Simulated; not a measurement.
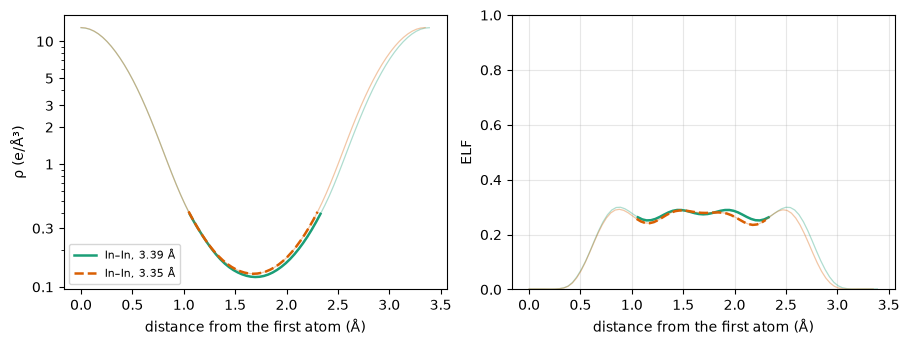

*In (slab). Valence pseudo-density and electron localisation function along straight lines between neighbouring atoms. Thin, pale parts lie inside the atomic spheres.*

Computed without spin polarisation.

Method: DFT PBE, scalar-relativistic, plane waves, PAW.

The density is the valence pseudo-density of a PAW calculation; it isn't the true density close to the nuclei.

> Compare the contacts.

In–In (3.39 Å): ρ at the midpoint is about 0.12 e/Å³; the ELF is about 0.25 at the midpoint; no localised pair shows between them.
In–In (3.35 Å): ρ at the midpoint is about 0.13 e/Å³; the ELF is about 0.30 at the midpoint: no shared electron pair shows on this line.

The PBE relaxation behind this (5 atoms in its input) took 59 s of wall time on one thread of AMD EPYC 9R45 (Zen 5). The host was shared, so the time is rough. The program was a development build.
